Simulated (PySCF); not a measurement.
# Run report: F₂, excited-state calculation

F₂, computed with TDDFT (SVWN5)/cc-pVTZ, RKS (PySCF 2.14.0).

The geometry comes from this level: PBE0-D4/def2-TZVP.

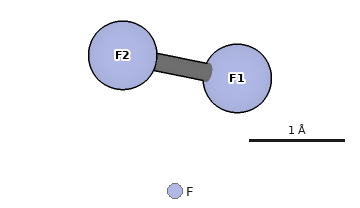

Fig. 1: The input geometry (ball-and-stick view, seen at a tilt; atoms are numbered from 1 in the order of the input). Bond lengths as drawn: F–F 1.38 Å.

**The input (calc.py)**
```python
from pyscf import gto, dft, tdscf

system = gto.M(
    atom=[
    ('F', (-0.583900, 0.212400, -0.295000)),
    ('F', (0.583900, -0.212400, 0.295000)),
],
    max_memory=1860,
    verbose=4,
    basis='cc-pvtz',
)

mf = dft.RKS(system, xc='svwn')
mf.grids.level = 4
mf.conv_tol = 1e-10
mf.kernel()
if not mf.converged:
    mf = mf.newton().run(mf.mo_coeff, mf.mo_occ)

energy = mf.e_tot
print('E(%s) = %.9f' % ('SVWN5', energy))

td = tdscf.TDDFT(mf)
td.nstates = 3
td.kernel()
td.analyze()
roots = td.e * 27.211386
osc = td.oscillator_strength()
print('state   eV      nm      f')
for i, (w, f) in enumerate(zip(roots, osc), 1):
    print('%3d %9.4f %8.1f %9.5f' % (i, w, 1239.842 / w, f))
```

Run as:
```bash
OMP_NUM_THREADS=1 python calc.py
```

**What the program printed**
```
PySCF version 2.14.0

[INPUT] num. atoms = 2
[INPUT] num. electrons = 18
[INPUT] charge = 0
[INPUT] spin (= nelec alpha-beta = 2S) = 0
[INPUT] symmetry False subgroup None
[INPUT] Mole.unit = angstrom
[INPUT] Symbol           X                Y                Z      unit          X                Y                Z       unit  Magmom
[INPUT]  1 F     -0.583900000000   0.212400000000  -0.295000000000 AA   -1.103411084134   0.401377828858  -0.557469206747 Bohr   0.0
[INPUT]  2 F      0.583900000000  -0.212400000000   0.295000000000 AA    1.103411084134  -0.401377828858   0.557469206747 Bohr   0.0

nuclear repulsion = 31.1594507629376
number of shells = 18
number of NR pGTOs = 84
number of NR cGTOs = 60
basis = cc-pvtz
ecp = {}

******** <class 'pyscf.dft.rks.RKS'> ********
method = RKS
initial guess = minao
damping factor = 0
level_shift factor = 0
DIIS = <class 'pyscf.scf.diis.CDIIS'>
diis_start_cycle = 1
diis_space = 8
diis_damp = 0
SCF conv_tol = 1e-10
SCF conv_tol_grad = None
SCF max_cycles = 50
direct_scf = True
direct_scf_tol = 1e-13
XC library pyscf.dft.libxc version 7.0.0
    S. Lehtola, C. Steigemann, M. J.T. Oliveira, and M. A.L. Marques.,  SoftwareX 7, 1–5 (2018)
XC functionals = svwn
    P. A. M. Dirac.,  Math. Proc. Cambridge Philos. Soc. 26, 376 (1930)
    F. Bloch.,  Z. Phys. 57, 545 (1929)
    S. H. Vosko, L. Wilk, and M. Nusair.,  Can. J. Phys. 58, 1200 (1980)
radial grids:
    Treutler-Ahlrichs [JCP 102, 346 (1995); DOI:10.1063/1.469408] (M4) radial grids

becke partition: Becke, JCP 88, 2547 (1988); DOI:10.1063/1.454033
pruning grids: <function nwchem_prune>
grids dens level: 4
symmetrized grids: False
atomic radii adjust function: <function treutler_atomic_radii_adjust>
small_rho_cutoff = 0
Set gradient conv threshold to 1e-05
Initial guess from minao.
tot grids = 57672
init E= -198.465678634193
  HOMO = -0.359306558250853  LUMO = -0.163032168877406  gap/eV = 5.34090
cycle= 1 E= -198.319091938239  delta_E= 0.147  |g|= 0.281  |ddm|= 1.12
  HOMO = -0.339871113071786  LUMO = -0.203800977152891  gap/eV = 3.70266
cycle= 2 E= -198.324366939939  delta_E= -0.00528  |g|= 0.156  |ddm|= 0.13
  HOMO = -0.337108602207957  LUMO = -0.191966969607375  gap/eV = 3.94950
cycle= 3 E= -198.327467552239  delta_E= -0.0031  |g|= 0.0251  |ddm|= 0.0609
  HOMO = -0.34071114961813  LUMO = -0.195443501093047  gap/eV = 3.95293
cycle= 4 E= -198.327547174088  delta_E= -7.96e-05  |g|= 0.0082  |ddm|= 0.0109
  HOMO = -0.339424998794838  LUMO = -0.194010913265187  gap/eV = 3.95692
cycle= 5 E= -198.327555320922  delta_E= -8.15e-06  |g|= 0.000229  |ddm|= 0.00339
  HOMO = -0.339469337337214  LUMO = -0.194066653848397  gap/eV = 3.95661
cycle= 6 E= -198.32755532838  delta_E= -7.46e-09  |g|= 9.16e-06  |ddm|= 0.000106
  HOMO = -0.339467201750434  LUMO = -0.194064599527398  gap/eV = 3.95661
cycle= 7 E= -198.32755532839  delta_E= -1.06e-11  |g|= 1e-07  |ddm|= 4.6e-06
  HOMO = -0.339467249774865  LUMO = -0.194064650002451  gap/eV = 3.95661
```

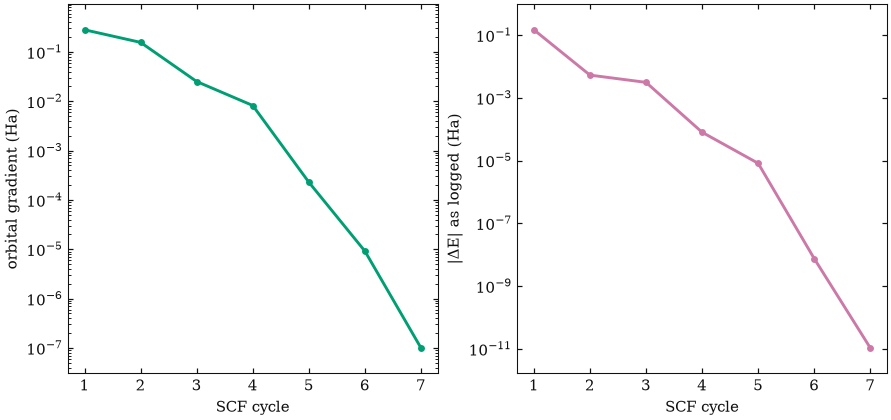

Fig. 2: Convergence of the self-consistent field: orbital gradient and size of the energy change against the SCF cycle. The residual falls at every step.

```
Extra cycle  E= -198.32755532839  delta_E= 2.84e-14  |g|= 1.19e-07  |ddm|= 1e-07
converged SCF energy = -198.32755532839
E(SVWN5) = -198.327555328

******** <class 'pyscf.tdscf.rks.CasidaTDDFT'> for <class 'pyscf.dft.rks.RKS'> ********
nstates = 3 singlet
deg_eia_thresh = 1.000e-03
wfnsym = None
conv_tol = 1e-05
eigh lindep = 1e-12
eigh level_shift = 0
eigh max_cycle = 100

Excitation energies (eV)
[4.69676428 4.69676674 8.4544732 ]

** Singlet excitation energies and oscillator strengths **
       9 -> 10        0.70953
       8 -> 10       -0.70953
       7 -> 10        0.70751

** Transition electric dipole moments (AU) **
state          X           Y           Z        Dip. S.      Osc.
  1        -0.0000     -0.0005     -0.0003      0.0000      0.0000
  2        -0.0003     -0.0003      0.0004      0.0000      0.0000
  3         0.0000     -0.0000     -0.0000      0.0000      0.0000

** Transition velocity dipole moments (imaginary part, AU) **
state          X           Y           Z        Dip. S.      Osc.
  1         0.0000      0.0009      0.0006      0.0000      0.0000
  2         0.0006      0.0005     -0.0008      0.0000      0.0000
  3         0.0000     -0.0000     -0.0000      0.0000      0.0000

** Transition magnetic dipole moments (imaginary part, AU) **
state          X           Y           Z
  1        -0.0000     -0.0000      0.0000
  2         0.0000      0.0000      0.0000
  3        -0.5466     -0.4573      0.7527
state   eV      nm      f
  1    4.6968    264.0   0.00000
  2    4.6968    264.0   0.00000
  3    8.4545    146.6   0.00000
```

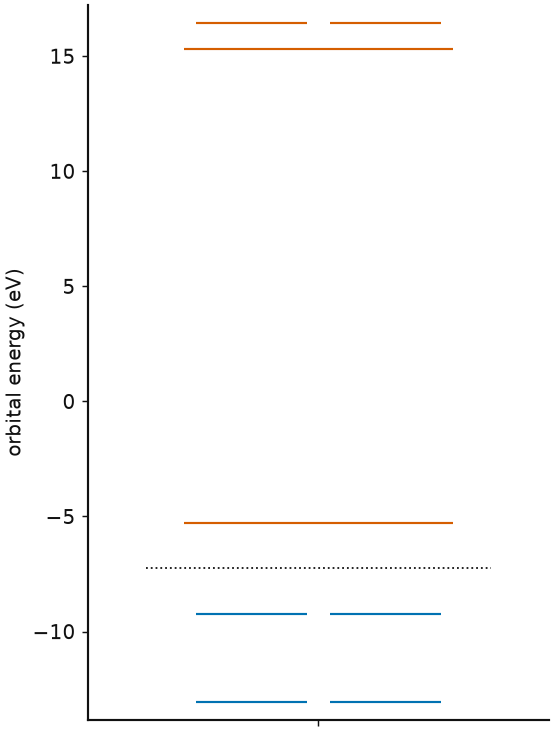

Fig. 3: Orbital energies near the frontier; the dotted line parts filled from empty levels, and levels within 0.02 eV of each other stand side by side. Highest filled −9.24 eV, lowest empty −5.28 eV, 3.96 eV apart.

**Results in brief**

| quantity | value |
| --- | --- |
| outcome | converged |
| total energy | −198.327555 hartree |
| basis functions | 60 |
| HOMO | −9.24 eV |
| LUMO | −5.28 eV |
| dipole moment | 0.00 D |
| lowest excitation | 4.70 eV |
| hardware | 1 thread of Arm Neoverse V1, 24 GiB of memory available, shared host |
| wall time | 7.2 s |
| peak memory | 0.18 GiB |
